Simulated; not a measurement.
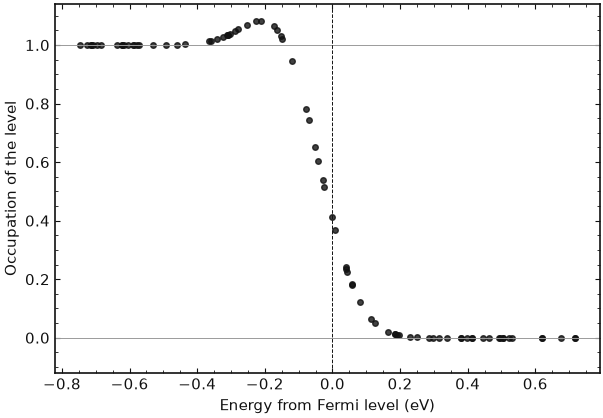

Occupations of the one-electron levels of the k mesh against their energy, from a run on MgB2, space group P6/mmm (No. 191), 3 atoms in the cell, with the program.

Question: Name the smearing function and its width.

Answer: cold (Marzari-Vanderbilt) smearing with a width of 0.15 eV. The occupations overshoot 1 below the Fermi level (up to 1.08) but never turn negative, and they are not symmetric about it.

The run behind this (3 atoms in its input) took 2.3 min of wall time on one thread of Arm Neoverse V2. The host was shared with other jobs. The program was a development build.
